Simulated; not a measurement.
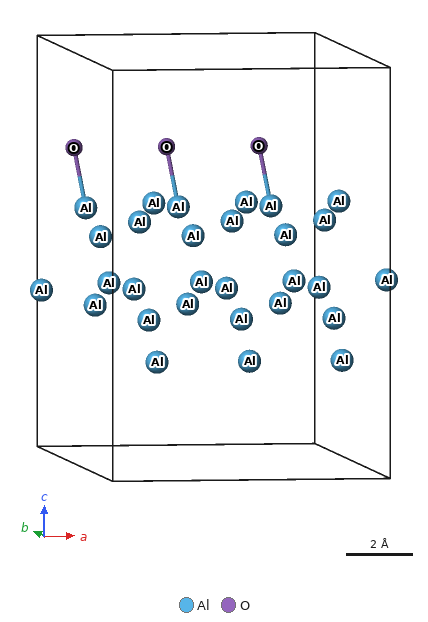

*The input geometry (ball-and-stick view of the 3 × 1 repeat of the cell, with the vacuum cut short, seen slightly off an axis).*

# Al₉O: geometry relaxation (part 1 of 2)

System: Al₉O (slab, 10 atoms in the cell).
Method: DFT PBE, scalar-relativistic, plane waves, PAW, no spin polarisation.

The structure derives from a Materials Project entry. The input holds or restrains some coordinates.

## Input
```yaml
crystal:
  lattice:
    - [2.854322333, 0.0, 0.0]
    - [-1.4271611665, 9.7033329366, 0.0]
    - [0.0, 0.0, 20.2902708969]
  atoms:
    - { symbol: Al, position: [0.5324485604, 0.0648971207, 0.1971388169] }
    - { symbol: Al, position: [0.6709687938, 0.3419375876, 0.2462255645] }
    - { symbol: Al, position: [0.2986728405, 0.597345681, 0.256042914] }
    - { symbol: Al, position: [0.9263768872, 0.8527537744, 0.2658602636] }
    - { symbol: Al, position: [0.0639738222, 0.1277383808, 0.3154281718] }
    - { symbol: Al, position: [0.199590548, 0.4042696935, 0.3707822583] }
    - { symbol: Al, position: [0.8288544886, 0.6597110299, 0.3785032288] }
    - { symbol: Al, position: [0.4526361687, 0.9111292155, 0.3874342692] }
    - { symbol: Al, position: [0.5925232094, 0.1814597089, 0.4332259013] }
    - { symbol: O, position: [1.3425232094, 0.9314597089, 0.4781810159] }
basis:
  ecutwfc: 420
kpoints:
  mp_grid: { grid: [9, 3, 1] }
hamiltonian:
  xc: pbe
scf:
  occupations: { method: gaussian, width: 0.1 }
output:
  forces: true
  eigenvalues: true
relax:
  adjacent_minimum: "off"
  f_tol: 0.025
  max_steps: 30
  constraints: [{ sites: [0, 1, 2, 3, 4, 5, 6, 7] }, { sites: [9], fix: xy }]
efield:
  axis: 3
  dipole_correction: true
  ramp_width: 0.04
```

Run on 1 thread of Intel Xeon (Granite Rapids), 32 GiB of memory available, shared host.

Command:
```bash
dft run input.yaml --threads 1 --pin off --max-ram 3072MiB --backend cpu --events-out ev --progress --plain --runs-dir out
```

## What the program printed
```
Engine: dft, x86_64-unknown-linux-gnu
Pseudopotentials: kind: paw
Pseudopotential: Al, paw, valence charge 3, recommended cutoff 420 eV (normal), Al.paw
Pseudopotential: O, paw, valence charge 6, recommended cutoff 420 eV (normal), O.paw
Functional definition: PBE
  parameter kappa = 0.804
  parameter beta = 0.06672455060314922
  exchange = pbe_x(kappa = kappa, mu = beta*pi^2/3)
  correlation = pbe_c(beta = beta)
Crystal: 10 atoms, lattice volume = 561.968 Å³
Basis set: ecut = 420 eV, 10991 PW (Γ), exchange–correlation on 40×144×288 points (8 copies of the dense FFT grid, shifted against one another)
Bands: 27, of which v1, the nominal top of the filled ones, is band 17 counted from 1 (16 counted from 0)
Symmetry: 1 space group operations
Space group: P1 (ITA 1), of the structure as read, at distance tolerance 8.3e-5 Å
k-points: 14 of 27 (time reversal used)
Non-local potential: Al, projectors of the file, l = 0: 2, l = 1: 2, l = 2: 1
Non-local potential: O, projectors of the file, l = 0: 2, l = 1: 2, l = 2: 1
PAW form: soft (Blöchl's): semilocal exchange-correlation on the pseudo side does not see the compensation charge
PAW one-centre angular grid: Al, 110 points (default); XC on 64 Gauss nodes
PAW one-centre angular grid: O, 110 points (default); XC on 64 Gauss nodes
Initial density: superposition of atomic densities (neutral atoms: chi_scale 0, normalization atom), corrected by the library's trained network
Initial wavefunctions: pseudopotential atomic-orbital guess
Functional: x = pbe(κ = 0.804, μ = 0.2195149727645171), c = pbe(β = 0.06672455060314922)
SCF iter   1: F=—  HF=-5400.567113 eV  |F-HF|=—  |Δ(HF+E_count)|=         —  Δρ=1.64e-3  dr2=6.84e-2  ethr=1.77e-3  p=-0.248 e·Å  D=-7.98e-2 V/Å  ΔV_dip=1.62 eV  dr2_dipole=7.14e-3  V_vac-E_F(+/−)=5.62/4.00 eV  ⟨swp⟩=10.4  Hψ=2634  notcnv=0  defer=1
efield: sawtooth ramp at fractional position 0.8177 (placed from the atoms, in the widest stretch of the axis that holds none; the zero of the levels goes with the place), width 0.0400; the density the first Hamiltonian is built on has a dipole p = -0.248 e·Å; the dipole correction subtracts the counter field D = -7.98e-2 V/Å, which shifts the + side's vacuum level by +1.62 eV against the − side's; the planar-averaged density in the ramp window peaks in size at 2.6e-5 e/Å³
preconditioner: auto → LDOS  [metal: Δε(μ)=0.075 eV  Ē_g=5.820 eV  σ=0.100 eV  W_gap=0.36  n_scr=46 (ndim 8)  ℏωp=8.7 eV  f_vac=0.573  D(μ)=5.35/eV (n_scr^D=24)  β→1.0]
SCF iter   2: F=—  HF=-5400.562389 eV  |F-HF|=—  |Δ(HF+E_count)|=   4.72e-3  Δρ=8.28e-4  dr2=1.30e-2  ethr=2.07e-4  p=-0.235 e·Å  D=-7.58e-2 V/Å  ΔV_dip=1.54 eV  dr2_dipole=8.39e-4  V_vac-E_F(+/−)=5.83/4.30 eV  ⟨swp⟩=2.9  Hψ=725  notcnv=0  defer=20
SCF iter   3: F=—  HF=-5400.561202 eV  |F-HF|=—  |Δ(HF+E_count)|=   1.19e-3  Δρ=1.90e-4  dr2=4.51e-4  ethr=3.93e-5  p=-0.243 e·Å  D=-7.83e-2 V/Å  ΔV_dip=1.59 eV  dr2_dipole=2.38e-5  V_vac-E_F(+/−)=5.83/4.24 eV  ⟨swp⟩=2.2  Hψ=483  notcnv=0  defer=20
SCF iter   4: F=—  HF=-5400.561338 eV  |F-HF|=—  |Δ(HF+E_count)|=   1.36e-4  Δρ=6.91e-5  dr2=5.61e-5  ethr=1.37e-6  p=-0.243 e·Å  D=-7.82e-2 V/Å  ΔV_dip=1.59 eV  dr2_dipole=7.52e-6  V_vac-E_F(+/−)=5.84/4.25 eV  ⟨swp⟩=2.3  Hψ=605  notcnv=0  defer=20
iter 5 did not close the SCF: its close was put off for the readings that it lacked (scf_convergence_deferred on its scf_iter line)
SCF iter   5: F=-5400.561370 eV  HF=-5400.561364 eV  |F-HF|=6.09e-6  |Δ(HF+E_count)|=   2.57e-5  Δρ=1.54e-5  dr2=2.08e-6  ethr=1.70e-7  p=-0.243 e·Å  D=-7.81e-2 V/Å  ΔV_dip=1.59 eV  dr2_dipole=1.52e-7  V_vac-E_F(+/−)=5.84/4.25 eV  ⟨swp⟩=2.1  Hψ=528  notcnv=0  defer=20
SCF iter   6: F=-5400.561371 eV  HF=-5400.561371 eV  |F-HF|=5.18e-7  |Δ(HF+E_count)|=   6.88e-6  Δρ=4.87e-6  dr2=3.24e-7  ethr=6.29e-9  p=-0.243 e·Å  D=-7.81e-2 V/Å  ΔV_dip=1.59 eV  dr2_dipole=1.86e-8  V_vac-E_F(+/−)=5.84/4.25 eV  ⟨swp⟩=15.1  Hψ=2281  notcnv=0
SCF 1 converged in 6 iterations: F = -5400.561371 eV  dr2 = 3.24e-7
  greatest PAW one-centre occupation: 0.878 electrons in one spin orbital (limit 2), on the O atom at site 9 (counted from 0), in its partial waves of l = 0
relax step   1: F+E_penalty+E_count = -5400.56137141 eV  Δ(F+E_penalty+E_count) = +0.000e0 eV  max|allowed force component| = 3.386e0 eV/Å  Δτ_max = 0.0000 Å  (6 SCF iters, dr2 threshold 1.56e-5 eV, accepted)
Initial density: handed on by an earlier stage of this run
Initial wavefunctions: those handed on with the density
iter 1 solved again at ethr=1.58e-3 eV; its pass at ethr=3.10e-3 eV (dr2=5.23e-1 eV) is discarded
SCF iter   1: F=—  HF=-5401.189891 eV  |F-HF|=—  |Δ(HF+E_count)|=         —  Δρ=8.18e-3  dr2=5.41e-1  ethr=1.58e-3  p=-0.243 e·Å  D=-7.81e-2 V/Å  ΔV_dip=1.59 eV  dr2_dipole=1.25e-2  V_vac-E_F(+/−)=5.88/4.30 eV  ⟨swp⟩=1.0  Hψ=1587  notcnv=0  defer=51
efield: sawtooth ramp at fractional position 0.8177 (handed on by an earlier solve), width 0.0400; the density the first Hamiltonian is built on has a dipole p = -0.243 e·Å; the dipole correction subtracts the counter field D = -7.81e-2 V/Å, which shifts the + side's vacuum level by +1.59 eV against the − side's; the planar-averaged density in the ramp window peaks in size at 4.6e-7 e/Å³
preconditioner: auto → LDOS  [insulator: Δε(μ)=0.158 eV  Ē_g=5.920 eV  σ=0.100 eV  W_gap=0.67  n_scr=46 (ndim 8)  ℏωp=8.7 eV  f_vac=0.571  D(μ)=2.96/eV (n_scr^D=16)  ε∞_Penn≈3.2  β→1.0]
SCF iter   2: F=—  HF=-5401.152135 eV  |F-HF|=—  |Δ(HF+E_count)|=   3.78e-2  Δρ=1.09e-2  dr2=1.04e0  ethr=1.58e-3  p=-0.199 e·Å  D=-6.39e-2 V/Å  ΔV_dip=1.30 eV  dr2_dipole=8.07e-2  V_vac-E_F(+/−)=5.49/4.19 eV  ⟨swp⟩=2.1  Hψ=655  notcnv=0  defer=51
SCF iter   3: F=—  HF=-5401.116400 eV  |F-HF|=—  |Δ(HF+E_count)|=   3.57e-2  Δρ=2.47e-3  dr2=6.58e-2  ethr=1.58e-3  p=-0.207 e·Å  D=-6.65e-2 V/Å  ΔV_dip=1.35 eV  dr2_dipole=9.02e-3  V_vac-E_F(+/−)=5.63/4.28 eV  ⟨swp⟩=1.7  Hψ=519  notcnv=0  defer=51
SCF iter   4: F=—  HF=-5401.113806 eV  |F-HF|=—  |Δ(HF+E_count)|=   2.59e-3  Δρ=1.71e-3  dr2=2.79e-2  ethr=1.99e-4  p=-0.207 e·Å  D=-6.68e-2 V/Å  ΔV_dip=1.36 eV  dr2_dipole=2.70e-3  V_vac-E_F(+/−)=5.62/4.27 eV  ⟨swp⟩=1.0  Hψ=327  notcnv=0  defer=51
SCF iter   5: F=—  HF=-5401.111999 eV  |F-HF|=—  |Δ(HF+E_count)|=   1.81e-3  Δρ=8.12e-4  dr2=6.96e-3  ethr=8.46e-5  p=-0.208 e·Å  D=-6.71e-2 V/Å  ΔV_dip=1.36 eV  dr2_dipole=7.98e-4  V_vac-E_F(+/−)=5.62/4.26 eV  ⟨swp⟩=1.0  Hψ=327  notcnv=0  defer=51
SCF iter   6: F=—  HF=-5401.111597 eV  |F-HF|=—  |Δ(HF+E_count)|=   4.01e-4  Δρ=4.25e-5  dr2=2.21e-5  ethr=2.11e-5  p=-0.208 e·Å  D=-6.71e-2 V/Å  ΔV_dip=1.36 eV  dr2_dipole=3.93e-6  V_vac-E_F(+/−)=5.62/4.25 eV  ⟨swp⟩=1.6  Hψ=351  notcnv=0  defer=51
SCF iter   7: F=-5401.111550 eV  HF=-5401.111599 eV  |F-HF|=4.93e-5  |Δ(HF+E_count)|=   1.48e-6  Δρ=7.09e-5  dr2=4.84e-5  ethr=6.70e-8  p=-0.209 e·Å  D=-6.72e-2 V/Å  ΔV_dip=1.36 eV  dr2_dipole=4.76e-6  V_vac-E_F(+/−)=5.62/4.25 eV  ⟨swp⟩=17.1  Hψ=2414  notcnv=0
SCF 2 converged in 7 iterations: F = -5401.111550 eV  dr2 = 4.84e-5
  greatest PAW one-centre occupation: 0.877 electrons in one spin orbital (limit 2), on the O atom at site 9 (counted from 0), in its partial waves of l = 0
relax step   2: F+E_penalty+E_count = -5401.11154951 eV  Δ(F+E_penalty+E_count) = -5.502e-1 eV  max|allowed force component| = 2.493e0 eV/Å  Δτ_max = 0.1970 Å  (7 SCF iters, dr2 threshold 1.00e-4 eV, accepted)
[... from here on the SCF iterations and repeated set-up lines of each step are left out, up to the last step ...]
SCF 3 converged in 5 iterations: F = -5401.546786 eV  dr2 = 5.12e-6
relax step   3: F+E_penalty+E_count = -5401.54678623 eV  Δ(F+E_penalty+E_count) = -4.352e-1 eV  max|allowed force component| = 1.066e0 eV/Å  Δτ_max = 0.1953 Å  (5 SCF iters, dr2 threshold 1.00e-4 eV, accepted)
SCF 4 converged in 5 iterations: F = -5401.802531 eV  dr2 = 8.94e-6
relax step   4: F+E_penalty+E_count = -5401.80253073 eV  Δ(F+E_penalty+E_count) = -2.557e-1 eV  max|allowed force component| = 8.156e-1 eV/Å  Δτ_max = 0.1951 Å  (5 SCF iters, dr2 threshold 1.00e-4 eV, accepted)
SCF 5 converged in 5 iterations: F = -5402.003565 eV  dr2 = 8.34e-6
relax step   5: F+E_penalty+E_count = -5402.00356533 eV  Δ(F+E_penalty+E_count) = -2.010e-1 eV  max|allowed force component| = 6.089e-1 eV/Å  Δτ_max = 0.2000 Å  (5 SCF iters, dr2 threshold 1.00e-4 eV, accepted)
SCF 6 converged in 5 iterations: F = -5402.122563 eV  dr2 = 7.40e-6
relax step   6: F+E_penalty+E_count = -5402.12256316 eV  Δ(F+E_penalty+E_count) = -1.190e-1 eV  max|allowed force component| = 4.181e-1 eV/Å  Δτ_max = 0.1949 Å  (5 SCF iters, dr2 threshold 1.00e-4 eV, accepted)
SCF 7 converged in 5 iterations: F = -5402.185834 eV  dr2 = 9.13e-6
relax step   7: F+E_penalty+E_count = -5402.18583374 eV  Δ(F+E_penalty+E_count) = -6.327e-2 eV  max|allowed force component| = 1.718e-1 eV/Å  Δτ_max = 0.1945 Å  (5 SCF iters, dr2 threshold 8.24e-5 eV, accepted)
SCF 8 converged in 5 iterations: F = -5402.217755 eV  dr2 = 4.71e-6
relax step   8: F+E_penalty+E_count = -5402.21775518 eV  Δ(F+E_penalty+E_count) = -3.192e-2 eV  max|allowed force component| = 9.408e-2 eV/Å  Δτ_max = 0.1946 Å  (5 SCF iters, dr2 threshold 4.98e-6 eV, accepted)
SCF 9 converged in 6 iterations: F = -5402.234945 eV  dr2 = 4.47e-7
relax step   9: F+E_penalty+E_count = -5402.23494509 eV  Δ(F+E_penalty+E_count) = -1.719e-2 eV  max|allowed force component| = 8.480e-2 eV/Å  Δτ_max = 0.2000 Å  (6 SCF iters, dr2 threshold 1.49e-6 eV, accepted)
SCF 10 converged in 6 iterations: F = -5402.250320 eV  dr2 = 2.22e-7
relax step  10: F+E_penalty+E_count = -5402.25032020 eV  Δ(F+E_penalty+E_count) = -1.538e-2 eV  max|allowed force component| = 2.427e-1 eV/Å  Δτ_max = 0.1935 Å  (6 SCF iters, dr2 threshold 2.16e-6 eV, accepted)
SCF 11 converged in 4 iterations: F = -5402.278658 eV  dr2 = 3.70e-5
relax step  11: F+E_penalty+E_count = -5402.27865762 eV  Δ(F+E_penalty+E_count) = -2.834e-2 eV  max|allowed force component| = 2.731e-1 eV/Å  Δτ_max = 0.1942 Å  (4 SCF iters, dr2 threshold 4.78e-5 eV, accepted)
SCF 12 converged in 4 iterations: F = -5402.331019 eV  dr2 = 1.82e-5
relax step  12: F+E_penalty+E_count = -5402.33101874 eV  Δ(F+E_penalty+E_count) = -5.236e-2 eV  max|allowed force component| = 4.184e-1 eV/Å  Δτ_max = 0.1948 Å  (4 SCF iters, dr2 threshold 7.46e-5 eV, accepted)
SCF 13 converged in 4 iterations: F = -5402.411865 eV  dr2 = 1.85e-5
relax step  13: F+E_penalty+E_count = -5402.41186486 eV  Δ(F+E_penalty+E_count) = -8.085e-2 eV  max|allowed force component| = 3.576e-1 eV/Å  Δτ_max = 0.1957 Å  (4 SCF iters, dr2 threshold 1.00e-4 eV, accepted)
SCF 14 converged in 5 iterations: F = -5402.477098 eV  dr2 = 1.77e-5
relax step  14: F+E_penalty+E_count = -5402.47709772 eV  Δ(F+E_penalty+E_count) = -6.523e-2 eV  max|allowed force component| = 3.714e-1 eV/Å  Δτ_max = 0.1773 Å  (5 SCF iters, dr2 threshold 9.34e-5 eV, accepted)
SCF 15 converged in 5 iterations: F = -5402.510918 eV  dr2 = 2.92e-5
relax step  15: F+E_penalty+E_count = -5402.51091780 eV  Δ(F+E_penalty+E_count) = -3.382e-2 eV  max|allowed force component| = 2.431e-1 eV/Å  Δτ_max = 0.1931 Å  (5 SCF iters, dr2 threshold 1.00e-4 eV, accepted)
SCF 16 converged in 6 iterations: F = -5402.537283 eV  dr2 = 7.96e-6
relax step  16: F+E_penalty+E_count = -5402.53728323 eV  Δ(F+E_penalty+E_count) = -2.637e-2 eV  max|allowed force component| = 1.134e-1 eV/Å  Δτ_max = 0.2000 Å  (6 SCF iters, dr2 threshold 2.53e-5 eV, accepted)
SCF 17 converged in 6 iterations: F = -5402.561238 eV  dr2 = 1.93e-6
relax step  17: F+E_penalty+E_count = -5402.56123840 eV  Δ(F+E_penalty+E_count) = -2.396e-2 eV  max|allowed force component| = 1.814e-1 eV/Å  Δτ_max = 0.1955 Å  (6 SCF iters, dr2 threshold 2.79e-6 eV, accepted)
SCF 18 converged in 6 iterations: F = -5402.587768 eV  dr2 = 3.36e-7
relax step  18: F+E_penalty+E_count = -5402.58776760 eV  Δ(F+E_penalty+E_count) = -2.653e-2 eV  max|allowed force component| = 2.942e-1 eV/Å  Δτ_max = 0.1958 Å  (6 SCF iters, dr2 threshold 7.15e-6 eV, accepted)
SCF 19 converged in 5 iterations: F = -5402.617454 eV  dr2 = 3.31e-6
relax step  19: F+E_penalty+E_count = -5402.61745359 eV  Δ(F+E_penalty+E_count) = -2.969e-2 eV  max|allowed force component| = 3.163e-1 eV/Å  Δτ_max = 0.1941 Å  (5 SCF iters, dr2 threshold 8.66e-5 eV, accepted)
SCF 20 converged in 5 iterations: F = -5402.647459 eV  dr2 = 3.86e-6
relax step  20: F+E_penalty+E_count = -5402.64745872 eV  Δ(F+E_penalty+E_count) = -3.001e-2 eV  max|allowed force component| = 2.807e-1 eV/Å  Δτ_max = 0.1947 Å  (5 SCF iters, dr2 threshold 1.00e-4 eV, accepted)
SCF 21 converged in 5 iterations: F = -5402.676072 eV  dr2 = 3.87e-6
relax step  21: F+E_penalty+E_count = -5402.67607247 eV  Δ(F+E_penalty+E_count) = -2.861e-2 eV  max|allowed force component| = 1.506e-1 eV/Å  Δτ_max = 0.2000 Å  (5 SCF iters, dr2 threshold 6.21e-5 eV, accepted)
SCF 22 converged in 5 iterations: F = -5402.693176 eV  dr2 = 2.93e-6
relax step  22: F+E_penalty+E_count = -5402.69317621 eV  Δ(F+E_penalty+E_count) = -1.710e-2 eV  max|allowed force component| = 6.799e-2 eV/Å  Δτ_max = 0.2000 Å  (5 SCF iters, dr2 threshold 6.54e-6 eV, accepted)
SCF 23 converged in 6 iterations: F = -5402.698101 eV  dr2 = 5.50e-8
relax step  23: F+E_penalty+E_count = -5402.69810090 eV  Δ(F+E_penalty+E_count) = -4.925e-3 eV  max|allowed force component| = 1.057e-2 eV/Å  Δτ_max = 0.1433 Å  (6 SCF iters, dr2 threshold 9.42e-7 eV, accepted)
SCF 24 converged in 3 iterations: F = -5402.698101 eV  dr2 = 2.58e-9
relax step  24: F+E_penalty+E_count = -5402.69810092 eV  Δ(F+E_penalty+E_count) = -2.905e-8 eV  max|allowed force component| = 1.054e-2 eV/Å  Δτ_max = 0.0000 Å  (3 SCF iters, accepted)
SCF 25 converged in 5 iterations: F = -5402.698241 eV  dr2 = 7.88e-8
relax step  25: F+E_penalty+E_count = -5402.69824117 eV  Δ(F+E_penalty+E_count) = -1.402e-4 eV  max|allowed force component| = 4.000e-2 eV/Å  Δτ_max = 0.0438 Å  (5 SCF iters, accepted)
SCF 26 converged in 4 iterations: F = -5402.698346 eV  dr2 = 2.21e-7
relax step  26: F+E_penalty+E_count = -5402.69834588 eV  Δ(F+E_penalty+E_count) = -1.047e-4 eV  max|allowed force component| = 4.944e-4 eV/Å  Δτ_max = 0.0058 Å  (4 SCF iters, dr2 threshold 1.59e-6 eV, accepted)
iter 1 solved again at ethr=6.40e-10 eV; its pass at ethr=3.10e-3 eV (dr2=2.11e-7 eV) is discarded
SCF iter   1: F=—  HF=-5402.698531 eV  |F-HF|=—  |Δ(HF+E_count)|=         —  Δρ=6.92e-6  dr2=2.12e-7  ethr=6.40e-10  p=0.017 e·Å  D=5.43e-3 V/Å  ΔV_dip=-0.11 eV  dr2_dipole=3.88e-9  V_vac-E_F(+/−)=4.22/4.33 eV  ⟨swp⟩=1.0  Hψ=1092  notcnv=0
efield: sawtooth ramp at fractional position 0.8177 (handed on by an earlier solve), width 0.0400; the density the first Hamiltonian is built on has a dipole p = 0.017 e·Å; the dipole correction subtracts the counter field D = 5.43e-3 V/Å, which shifts the + side's vacuum level by -0.11 eV against the − side's; the planar-averaged density in the ramp window peaks in size at 4.6e-6 e/Å³
preconditioner: auto → LDOS  [metal: Δε(μ)=0.083 eV  Ē_g=6.342 eV  σ=0.100 eV  W_gap=0.42  n_scr=46 (ndim 8)  ℏωp=8.7 eV  f_vac=0.533  D(μ)=3.24/eV (n_scr^D=16)  β→1.0]
SCF iter   2: F=—  HF=-5402.698346 eV  |F-HF|=—  |Δ(HF+E_count)|=   1.85e-4  Δρ=6.84e-6  dr2=2.07e-7  ethr=6.40e-10  p=0.017 e·Å  D=5.42e-3 V/Å  ΔV_dip=-0.11 eV  dr2_dipole=1.03e-10  V_vac-E_F(+/−)=4.22/4.33 eV  ⟨swp⟩=2.0  Hψ=558  notcnv=0
SCF iter   3: F=-5402.698346 eV  HF=-5402.698346 eV  |F-HF|=3.05e-9  |Δ(HF+E_count)|=   2.95e-8  Δρ=9.58e-7  dr2=4.88e-9  ethr=3.03e-10  p=0.017 e·Å  D=5.43e-3 V/Å  ΔV_dip=-0.11 eV  dr2_dipole=3.97e-10  V_vac-E_F(+/−)=4.22/4.33 eV  ⟨swp⟩=4.9  Hψ=1498  notcnv=0
SCF 27 converged in 3 iterations: F = -5402.698346 eV  dr2 = 4.88e-9
relax step  27: F+E_penalty+E_count = -5402.69834601 eV  Δ(F+E_penalty+E_count) = -1.252e-7 eV  max|allowed force component| = 6.187e-4 eV/Å  Δτ_max = 0.0000 Å  (3 SCF iters, accepted)
```

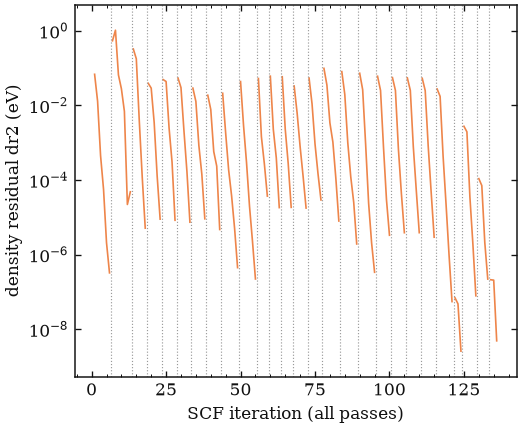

*Convergence of the self-consistent field: density residual dr2 against the SCF iteration. The dotted lines part the SCF passes of the relaxation: geometry steps, rejected trials and re-solves on a re-selected basis.*

The 27 passes take 3 to 7 iterations each, 136 in all.

Time and hardware: the PBE relaxation behind this (10 atoms in its input) took 4.7 min of wall time on one thread of Intel Xeon 6975P-C (Granite Rapids). The machine was shared, so the time is rough. The program was a development build.
